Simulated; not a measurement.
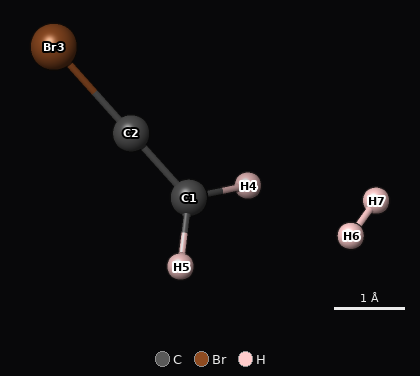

*The structure as given in the input (ball-and-stick view, seen at a tilt; atoms are numbered from 1 in the order of the input).*

C₂H₄Br (charge +1): single-point calculation

System: C₂H₄Br, charge +1.
Method: RKS PBE0-D4/def2-TZVPP.

The geometry comes from this level: PBE0-D4/def2-TZVP.

Input file:
```yaml
crystal:
  periodic: [false, false, false]
  atoms:
    - {symbol: C, position_ang: [-0.085906, 0.047131, -0.474918]}
    - {symbol: C, position_ang: [0.869458, -0.718107, -0.132813]}
    - {symbol: Br, position_ang: [2.152442, -1.745029, 0.331950]}
    - {symbol: H, position_ang: [-1.092864, -0.349987, -0.631986]}
    - {symbol: H, position_ang: [0.080366, 1.118813, -0.618028]}
    - {symbol: H, position_ang: [-1.583771, 1.715175, 1.815079]}
    - {symbol: H, position_ang: [-2.014269, 1.105373, 1.848051]}
basis:
  gaussian: {orbitals: def2-TZVPP}
total_charge: 1
hamiltonian: {xc: pbe0, dispersion: d4}
output: {orbitals: {seedname: orbitals}}
```

Launched with:
```bash
dft run in.yaml --threads 2 --pin off --events-out ev --progress --plain --max-ram 4352MiB
```

Output:
```
Functional definition: PBE0
  name "PBE0"
  cite "Adamo & Barone, J. Chem. Phys. 110, 6158 (1999) doi:10.1063/1.478522"
  cite "Perdew, Burke & Ernzerhof, Phys. Rev. Lett. 77, 3865 (1996) doi:10.1103/PhysRevLett.77.3865"
  parent pbe
  parameter a = 0.25
  parameter kappa = 0.804
  parameter beta = 0.06672455060314922
  exchange = (1 - a)*pbe_x(kappa = kappa, mu = beta*pi^2/3) + a*exact_x
  correlation = pbe_c(beta = beta)
1009 factors; their error is unknown
mean field evaluation 1: about -72145.3052 eV, gradient 8.6e1 eV
mean field evaluation 2: about -72106.3326 eV, gradient 1.4e2 eV
mean field evaluation 4: about -72162.9353 eV, gradient 1.4e1 eV
mean field evaluation 8: about -72163.8120 eV, gradient 5.3e-1 eV
mean field evaluation 16: about -72163.8123 eV, gradient 1.5e-5 eV
mean field -72163.81228668 eV, -2651.9711871466 hartree, gradient 1.5e-5 eV, S^2 0.000000; 0 other end points of the search recorded, 0 dependent functions left out
reference -72163.81231572 eV, -2651.9711882139 hartree; 25, 25 occupied and 141, 141 virtual orbitals, 1009 factors
Total energy: -72163.88247965 eV, -2651.9737666909 hartree
```

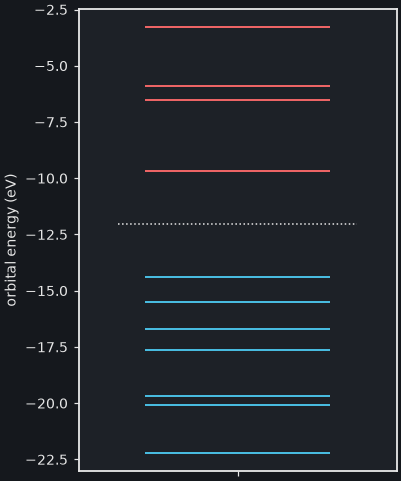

*Orbital energies near the frontier; the dotted line parts filled from empty levels, and levels within 0.02 eV of each other stand side by side.*

Highest filled −14.41 eV, lowest empty −9.67 eV, 4.74 eV apart.

Results in brief:

```json
{"quantity": "outcome", "value": "converged"}
{"quantity": "total energy", "value": "−72163.8825 eV"}
{"quantity": "mean-field energy", "value": "−72163.8123 eV"}
{"quantity": "dispersion energy", "value": "−0.0702 eV"}
{"quantity": "SCF solution under orbital rotations", "value": "stable"}
{"quantity": "HOMO", "value": "−14.41 eV"}
{"quantity": "LUMO", "value": "−9.67 eV"}
{"quantity": "hardware", "value": "2 threads of Intel Xeon, 11 GiB of memory available, shared host"}
{"quantity": "wall time", "value": "1.1 s (CPU time 2.1 s)"}
{"quantity": "peak memory", "value": "0.33 GiB"}
```
